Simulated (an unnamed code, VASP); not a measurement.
# LaB6: VASP beside the unnamed code

Wanted: the spread between two codes on one cell, functional and k mesh.

Program: the unnamed code. Level of theory: plane waves, with VASP 6.6.1 beside it; single point at PBEsol and relaxation of cell and atoms at PBEsol. Results are calculated unless marked as measured.

### 1. The structure

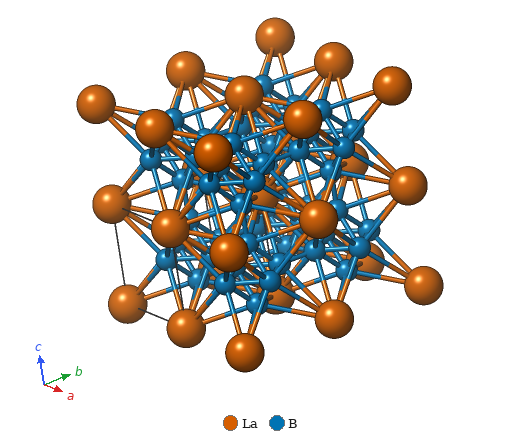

Start, viewed from a free direction; lanthanum orange, boron blue. 2×2×2 cells are drawn. Some periodic images of atoms are drawn too.

### 2. VASP: single point, PBEsol

With cell and atoms fixed, the geometry can't cause a difference; cores, projectors, grids and the points listed under the comparison can.

Lines of VASP's logs that name or quote its potential files are left out.

run.py

```python
import numpy as np
from ase.calculators.vasp import Vasp
from ase.io import read
from ase.dft.bandgap import bandgap

atoms = read('LaB6.cif')

calc = Vasp(
    xc='pbesol',
    pp='PBE',
    prec='Accurate',
    encut=420,
    ediff=1e-06,
    nelm=100,
    ismear=-1,
    sigma=0.05,
    lreal=False,
    algo='Normal',
    nbands=21,
    lasph=True,
    lorbit=11,
    lwave=False,
    lcharg=False,
    kpar=8,
    isif=2,
    pp_version='64',
    setups={'La': '', 'B': ''},
    kpts=(7, 7, 7),
    gamma=True,
    txt='vasp.out',
)
atoms.calc = calc

print("energy (eV):", round(atoms.get_potential_energy(), 6))
print("Fermi level (eV):", round(calc.get_fermi_level(), 4))
print("forces (eV/A):")
print(np.round(atoms.get_forces(), 4))
print("stress (GPa, Voigt, tension positive):", np.round(atoms.get_stress() * 160.21766, 3))
gap, p1, p2 = bandgap(calc, direct=False)
print("gap on the mesh (eV):", round(gap, 4))
```

LaB6.cif

```cif
data_LaB6
_cell_length_a 4.15700000
_cell_length_b 4.15700000
_cell_length_c 4.15700000
_cell_angle_alpha 90.00000000
_cell_angle_beta 90.00000000
_cell_angle_gamma 90.00000000
_space_group_name_H-M_alt 'Pm-3m'
_space_group_name_Hall '-P 4 2 3'
_space_group_IT_number 221
loop_
_space_group_symop_operation_xyz
'x,y,z'
'-x,-y,-z'
'-y,x,z'
'y,-x,-z'
'-x,-y,z'
'x,y,-z'
'y,-x,z'
'-y,x,-z'
'x,-y,-z'
'-x,y,z'
'-y,-x,-z'
'y,x,z'
'-x,y,-z'
'x,-y,z'
'y,x,-z'
'-y,-x,z'
'z,x,y'
'-z,-x,-y'
'z,-y,x'
'-z,y,-x'
'z,-x,-y'
'-z,x,y'
'z,y,-x'
'-z,-y,x'
'-z,x,-y'
'z,-x,y'
'-z,-y,-x'
'z,y,x'
'-z,-x,y'
'z,x,-y'
'-z,y,x'
'z,-y,-x'
'y,z,x'
'-y,-z,-x'
'x,z,-y'
'-x,-z,y'
'-y,z,-x'
'y,-z,x'
'-x,z,y'
'x,-z,-y'
'-y,-z,x'
'y,z,-x'
'-x,-z,-y'
'x,z,y'
'y,-z,-x'
'-y,z,x'
'x,-z,y'
'-x,z,-y'
loop_
_atom_site_label
_atom_site_type_symbol
_atom_site_symmetry_multiplicity
_atom_site_Wyckoff_symbol
_atom_site_fract_x
_atom_site_fract_y
_atom_site_fract_z
_atom_site_occupancy
La1 La 1 a 0.0000000000 0.0000000000 0.0000000000 1
B1 B 6 f 0.1975000000 0.5000000000 0.5000000000 1
```

Potentials, in the order of the species: La and B (PBE family, release 64).

Launch:

```
> export ASE_VASP_COMMAND="mpirun -np 8 vasp_std"
> python run.py
```

Numbers of over 12 decimals in the logs are rounded to 6 here.

The program printed:

```text
energy (eV): -51.474822
Fermi level (eV): 8.4476
forces (eV/A):
[[ 0.      0.      0.    ]
 [ 0.5928  0.     -0.    ]
 [-0.5928 -0.      0.    ]
 [ 0.      0.5928 -0.    ]
 [ 0.     -0.5928  0.    ]
 [ 0.      0.      0.5928]
 [-0.     -0.     -0.5928]]
stress (GPa, Voigt, tension positive): [ 3.577  3.577  3.577  0.    -0.    -0.   ]
gap on the mesh (eV): 0.0
```

The INCAR that ASE wrote:

```
ENCUT = 420.000000
SIGMA = 0.050000
EDIFF = 1.00e-06
ALGO = Normal
GGA = PS
PREC = Accurate
ISIF = 2
ISMEAR = -1
KPAR = 8
LORBIT = 11
NBANDS = 21
NELM = 100
LASPH = .TRUE.
LCHARG = .FALSE.
LWAVE = .FALSE.
LREAL = .FALSE.
```

The KPOINTS that ASE wrote:

```
KPOINTS created by Atomic Simulation Environment
0
Gamma
7 7 7
0 0 0
```

Parts of OUTCAR (step 2):

```text
ion  position               nearest neighbor table
   1  0.000  0.000  0.000-
   2  0.197  0.500  0.500-   3 1.64   4 1.78   5 1.78   6 1.78   7 1.78
   3  0.803  0.500  0.500-   2 1.64   4 1.78   5 1.78   6 1.78   7 1.78
   4  0.500  0.197  0.500-   5 1.64   3 1.78   2 1.78   6 1.78   7 1.78
   5  0.500  0.803  0.500-   4 1.64   3 1.78   2 1.78   6 1.78   7 1.78
   6  0.500  0.500  0.197-   7 1.64   3 1.78   4 1.78   5 1.78   2 1.78
   7  0.500  0.500  0.803-   6 1.64   3 1.78   4 1.78   5 1.78   2 1.78

  LATTYP: Found a simple cubic cell.
 ALAT       =     4.1570000000

 Subroutine GETGRP returns: Found 48 space group operations
 (whereof 48 operations were pure point group operations)

The static configuration has the point symmetry O_h .

 Found     20 irreducible k-points:

   k-points           NKPTS =     20   k-points in BZ     NKDIM =     20   number of bands    NBANDS=     21

   dimension x,y,z NGX =    28 NGY =   28 NGZ =   28
   dimension x,y,z NGXF=    56 NGYF=   56 NGZF=   56

   ENCUT  =  420.0 eV  30.87 Ry    5.56 a.u.   6.95  6.95  6.95*2*pi/ulx,y,z

   NELECT =      29.0000    total number of electrons

 k-points in reciprocal lattice and weights: KPOINTS created by Atomic Simulation Env
   0.00000000  0.00000000  0.00000000       0.003
   0.14285714  0.00000000  0.00000000       0.017
   0.28571429  0.00000000  0.00000000       0.017
   0.42857143  0.00000000  0.00000000       0.017
   0.14285714  0.14285714  0.00000000       0.035
   0.28571429  0.14285714  0.00000000       0.070
   0.42857143  0.14285714  0.00000000       0.070
   0.28571429  0.28571429  0.00000000       0.035
   0.42857143  0.28571429  0.00000000       0.070
[...]
0.42857143  0.42857143  0.28571429       0.070
   0.42857143  0.42857143  0.42857143       0.023

 average (electrostatic) potential at core
       1 -95.7548       2 -24.1437       3 -24.1437       4 -24.1437       5 -24.1437
       6 -24.1437       7 -24.1437

 E-fermi :   8.4476

 k-point     1 :       0.0000    0.0000    0.0000
  band No.  band energies     occupation
    ...
     10       1.4583      2.00000
     11       1.4583      2.00000
     12       6.6918      2.00000
     13       6.6918      2.00000
     14       6.6918      2.00000
     15       8.6376      0.04378
     16       8.6376      0.04378
     17       8.6376      0.04378
     18       9.9098      0.00000
     19       9.9098      0.00000
    ...

 k-point     2 :       0.1429    0.0000    0.0000
  band No.  band energies     occupation
    ...
     11       2.6176      2.00000
     12       6.1483      2.00000
     13       6.1483      2.00000
     14       6.7594      2.00000
     15       7.7773      2.00000
     16       9.2534      0.00000
     17       9.2534      0.00000
     18      10.0000      0.00000
     19      10.3758      0.00000
     20      10.4143      0.00000
    ...

 k-point     3 :       0.2857    0.0000    0.0000
  band No.  band energies     occupation
    ...
     11       4.0643      2.00000
     12       5.4564      2.00000
     13       5.4564      2.00000
     14       6.6780      2.00000
     15       6.9249      2.00000
     16       9.8886      0.00000
     17       9.8886      0.00000
     18      10.0755      0.00000
     19      10.4956      0.00000
     20      10.5973      0.00000
    ...

  Total       -1.6038124     -1.6038124     -1.6038124      0.0000000      0.0000000      0.0000000
  in kB      -35.7704240    -35.7704240    -35.7704240      0.0000000      0.0000000      0.0000000
  external PRESSURE =     -35.7704240 kB  Pullay stress =       0.0000000 kB

  energy-cutoff  :      420.00
  volume of cell :       71.84
      direct lattice vectors                 reciprocal lattice vectors
     4.157000000  0.000000000  0.000000000     0.240558095  0.000000000  0.000000000
     0.000000000  4.157000000  0.000000000     0.000000000  0.240558095  0.000000000
     0.000000000  0.000000000  4.157000000     0.000000000  0.000000000  0.240558095

 POSITION                                       TOTAL-FORCE (eV/Angst)
 -----------------------------------------------------------------------------------
      0.00000      0.00000      0.00000         0.000000      0.000000      0.000000
      0.82101      2.07850      2.07850         0.592830      0.000000     -0.000000
      3.33599      2.07850      2.07850        -0.592830     -0.000000      0.000000
      2.07850      0.82101      2.07850         0.000000      0.592830     -0.000000
      2.07850      3.33599      2.07850         0.000000     -0.592830      0.000000
      2.07850      2.07850      0.82101         0.000000      0.000000      0.592830
      2.07850      2.07850      3.33599        -0.000000     -0.000000     -0.592830
 -----------------------------------------------------------------------------------
    total drift:                               -0.000000     -0.000000      0.000000

  FREE ENERGIE OF THE ION-ELECTRON SYSTEM (eV)
  ---------------------------------------------------
  free  energy   TOTEN  =       -51.4822320165 eV

  energy  without entropy=      -51.4674111751  energy(sigma->0) =      -51.47482160

 total charge
# of ion       s       p       d       f       tot
--------------------------------------------------
    1        2.006   5.640   0.638   0.226   8.510
    2        0.692   1.348   0.000   0.000   2.040
    3        0.692   1.348   0.000   0.000   2.040
    4        0.692   1.348   0.000   0.000   2.040
    5        0.692   1.348   0.000   0.000   2.040
    6        0.692   1.348   0.000   0.000   2.040
    7        0.692   1.348   0.000   0.000   2.040
--------------------------------------------------
tot          6.157  13.726   0.638   0.226  20.747

[... 3 further parts left out ...]
```

### 3. The unnamed code: single point, PBEsol

The unnamed code runs on its default PAW (the set named soft_2) files.

The same cell, functional, mesh and smearing now go to the unnamed code, which takes its cutoff from its data sets.

input.yaml

```yaml
crystal:
  lattice:
    - [4.157, 0.0, 0.0]
    - [0.0, 4.157, 0.0]
    - [0.0, 0.0, 4.157]
  atoms:
    - { symbol: La, position: [0.0, 0.0, 0.0] }
    - { symbol: B, position: [0.1975, 0.5, 0.5] }
    - { symbol: B, position: [0.8025, 0.5, 0.5] }
    - { symbol: B, position: [0.5, 0.1975, 0.5] }
    - { symbol: B, position: [0.5, 0.8025, 0.5] }
    - { symbol: B, position: [0.5, 0.5, 0.1975] }
    - { symbol: B, position: [0.5, 0.5, 0.8025] }
hamiltonian:
  xc: pbesol
  pseudopotentials: { kind: paw }
kpoints:
  mp_grid: { grid: [7, 7, 7] }
scf:
  occupations: { method: fermi_dirac, width: 0.05 }
  n_extra_bands: 5
output:
  forces: true
  stress: true
  eigenvalues: true
```

Launch:

```
> dft run input.yaml --threads 4 --pin off --max-ram 9216MiB --backend cpu --events-out ev --progress --plain --runs-dir out
```

The program printed:

```text
scf.n_extra_bands = 5 over 15 filled bands (N_el = 29.0): the run solves 20 bands
Engine: dft, aarch64-unknown-linux-gnu
Pseudopotentials: kind: paw
Pseudopotential: La, paw, valence charge 11, recommended cutoff 420 eV (normal), La.paw
Pseudopotential: B, paw, valence charge 3, recommended cutoff 420 eV (normal), B.paw
Functional definition: PBEsol
  exchange = pbesol_x
  correlation = pbesol_c
Crystal: 7 atoms, lattice volume = 71.836 Å³
Basis set: ecut = 420 eV, 1365 PW (Γ), exchange–correlation on 60×60×60 points (8 copies of the dense FFT grid, shifted against one another)
Bands: 20, of which v1, the nominal top of the filled ones, is band 15 counted from 1 (14 counted from 0)
Symmetry: 48 space group operations
Space group: Pm-3m (ITA 221), of the structure as read, at distance tolerance 4.2e-5 Å
k-points: 20 of 343
Non-local potential: La, projectors of the file, l = 0: 3, l = 1: 2, l = 2: 2, l = 3: 3
Non-local potential: B, projectors of the file, l = 0: 2, l = 1: 2, l = 2: 1
PAW form: soft (Blöchl's): semilocal exchange-correlation on the pseudo side does not see the compensation charge
PAW frozen core: La, regenerated for the run's functional, and the local potential with it (the file was generated under x = pbe(κ = 0.804, μ = 0.219515), c = pbe(β = 0.066725))
PAW frozen core: B, regenerated for the run's functional, and the local potential with it (the file was generated under x = pbe(κ = 0.804, μ = 0.219515), c = pbe(β = 0.066725))
PAW one-centre angular grid: La, 590 points (default); XC on 64 Gauss nodes
PAW one-centre angular grid: B, 110 points (default); XC on 64 Gauss nodes
Initial density: superposition of atomic densities (neutral atoms: chi_scale 0, normalization atom), corrected by the library's trained network
Initial wavefunctions: pseudopotential atomic-orbital guess
Functional: x = pbesol(κ = 0.804, μ = 0.123457), c = pbesol(β = 0.046)
SCF iter   1: F=—  HF=-7081.195114 eV  |F-HF|=—  |Δ(HF+E_count)|=         —  Δρ=4.32e-3  dr2=2.20e-2  ethr=1.77e-3  ⟨swp⟩=4.8  Hψ=1893  notcnv=0
preconditioner: auto → Kerker (q_TF=auto, 2.345 Å⁻¹)  [metal: Δε(μ)=0.090 eV  Ē_g=10.372 eV  σ=0.050 eV  W_gap=0.36  n_scr=18 (ndim 8)  ℏωp=22.8 eV  f_vac=0.000  D(μ)=1.96/eV (n_scr^D=18)]
SCF iter   2: F=—  HF=-7081.189991 eV  |F-HF|=—  |Δ(HF+E_count)|=   5.12e-3  Δρ=2.50e-3  dr2=7.94e-3  ethr=7.57e-5  ⟨swp⟩=2.9  Hψ=780  notcnv=0  defer=5
SCF iter   3: F=—  HF=-7081.187480 eV  |F-HF|=—  |Δ(HF+E_count)|=   2.51e-3  Δρ=3.73e-4  dr2=1.16e-4  ethr=2.74e-5  ⟨swp⟩=2.1  Hψ=709  notcnv=0  defer=5
SCF iter   4: F=—  HF=-7081.187479 eV  |F-HF|=—  |Δ(HF+E_count)|=   8.79e-7  Δρ=9.73e-5  dr2=6.44e-6  ethr=3.99e-7  ⟨swp⟩=2.6  Hψ=646  notcnv=0  defer=5
SCF iter   5: F=—  HF=-7081.187514 eV  |F-HF|=—  |Δ(HF+E_count)|=   3.49e-5  Δρ=2.57e-5  dr2=4.10e-7  ethr=2.22e-8  ⟨swp⟩=2.5  Hψ=656  notcnv=0  defer=5
SCF iter   6: F=-7081.187514 eV  HF=-7081.187514 eV  |F-HF|=4.13e-9  |Δ(HF+E_count)|=   7.12e-8  Δρ=6.21e-6  dr2=2.21e-8  ethr=3.45e-10  ⟨swp⟩=6.9  Hψ=1879  notcnv=0
SCF 1 converged in 6 iterations: F = -7081.187514 eV  dr2 = 2.21e-8
  greatest PAW one-centre occupation: 0.970 electrons in one spin orbital (limit 2), on the La atom at site 0 (counted from 0), in its partial waves of l = 0
SCF converged after 6 iterations
Free energy (F): -7081.187514 eV
Harris-Foulkes:  -7081.187514 eV  (|F-HF|=4.13e-9)
Internal energy: -7081.172889 eV  (E = F + TS)
E sigma→0 (E₀):  -7081.180202 eV
Entropy (-TS):   -0.014625 eV (-2.089 meV/atom)
Fermi energy:    11.981194 eV
--- Per-component energies (eV) ---
  E_band       = 46.308372
  E_kinetic    = 490.425532
  E_local      = -384.132456  (includes V_loc(G=0)·N_el)
  E_nonlocal   = 167.763698
  E_hartree    = 117.238352
  E_xc         = -332.673632
  E_vxc        = -378.972910  (∫ρ·V_xc dr)
  E_paw        = -5783.313261  (= ΣΔE_a)
  E_vpaw       = -83.252343  (= ΣTr[D̂ρ^β])
  E_aug_tail   = -0.000018  (compensation charges beyond the density's cutoff)
  E_ewald      = -1356.738879
  E_core_change = 0.257775  (= ΣΔE_core)
  E_smearing   = -0.014625  (= −TS)
  E_closure    = -0.000000  (closes the sum)
  Σ components = -7081.187514   (vs F -7081.187514, Δ=0.00e0)
--- Forces (eV/Å), atoms counted from 1 ---
  atom   1  La    -0.00000000     0.00000000    -0.00000000
  atom   2  B      0.61478653     0.00000000     0.00000000
  atom   3  B     -0.61478653    -0.00000000     0.00000000
  atom   4  B     -0.00000000     0.61478653    -0.00000000
  atom   5  B      0.00000000    -0.61478653     0.00000000
  atom   6  B      0.00000000    -0.00000000     0.61478653
  atom   7  B      0.00000000     0.00000000    -0.61478653
  max |Σ_I F_I| component: 3.31e-16 eV/Å
--- Stress (GPa, compression-positive) ---
       -3.740277      -0.000000       0.000000
        0.000000      -3.740277       0.000000
        0.000000       0.000000      -3.740277
  P = ⅓ Tr σ = -3.7403 GPa (-37.403 kbar)
--- Band table (eV; the first three rows and the last of 20) ---
  k-point 0: bands = [... 11 lower, 10.2396, 10.2396, 10.2396, 12.1511, 12.1511, 12.1511, 13.4616, 13.4616, ... 1 higher]
  k-point 1: bands = [... 11 lower, 9.6951, 9.6951, 10.3061, 11.3157, 12.7551, 12.7551, 13.5202, 13.8484, ... 1 higher]
  k-point 2: bands = [... 11 lower, 9.0036, 9.0036, 10.2255, 10.4682, 13.3765, 13.3765, 13.5432, 13.9433, ... 1 higher]
  k-point 19: bands = [... 11 lower, 9.3853, 9.4835, 9.4835, 13.6171, 13.6850, 13.7174, 13.7174, 13.7706, ... 1 higher]
```

The job ended after 0.63 s (4 threads of Arm Neoverse V2, shared host; peak memory 0.37 GiB; 1.8 s of CPU time).

Reading the cycles: dr2 is the Hartree energy of the density residual (eV), the measure of convergence; HF is the Harris–Foulkes estimate of the energy, which meets the free energy F at convergence.

The run ends at a pressure of -3.74 GPa, with forces up to 0.61 eV/Å.

### 4. Side by side

Known differences besides the PAW data sets themselves: the unnamed code makes its cores anew for this functional, VASP keeps those of its PBE data sets. Total energies have different zeros and are not compared.

Both answers:

| quantity | unnamed code | VASP | difference |
| --- | --- | --- | --- |
| pressure (GPa) | -3.74 | -3.58 | -0.16 |

Forces (eV/Å; atoms numbered as in POSCAR):

| atom | unnamed code x, y, z | VASP x, y, z |
| --- | --- | --- |
| La1 | 0.000, 0.000, 0.000 | 0.000, 0.000, 0.000 |
| B2 | 0.615, 0.000, 0.000 | 0.593, 0.000, 0.000 |
| B3 | -0.615, 0.000, 0.000 | -0.593, 0.000, 0.000 |
| B4 | 0.000, 0.615, 0.000 | 0.000, 0.593, 0.000 |
| B5 | 0.000, -0.615, 0.000 | 0.000, -0.593, 0.000 |
| B6 | 0.000, 0.000, 0.615 | 0.000, 0.000, 0.593 |
| B7 | 0.000, 0.000, -0.615 | 0.000, 0.000, -0.593 |

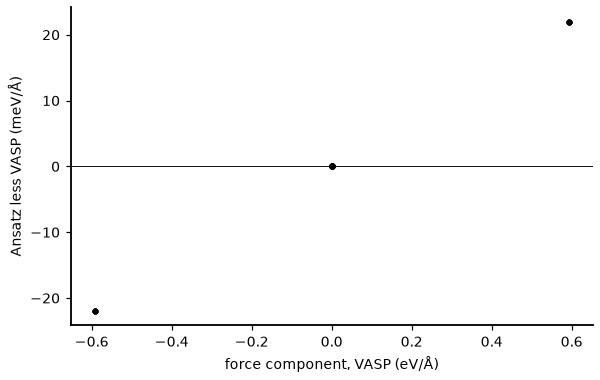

Difference of the force components against their size.

The forces differ by 12 meV/Å r.m.s., which is 3.7 % of the r.m.s. force of 0.32 eV/Å (both taken over all components). The unnamed code's pressure holds a Pulay correction of 0.23 GPa; VASP's holds none.

[end of part 1 of 2]

[Lines on the potential files, build, host, timing and source positions are cut from VASP's logs without a mark.]

[Logs are printed without paths, hosts, clocks, repeated set-up lines and the standing remarks that a program may print on its own settings, such as how far it seeks lower states.]

[Hosts, paths, dates, database ids (printed as entryN), source tags and the programs' standing remarks are cut or masked in the printed files.]
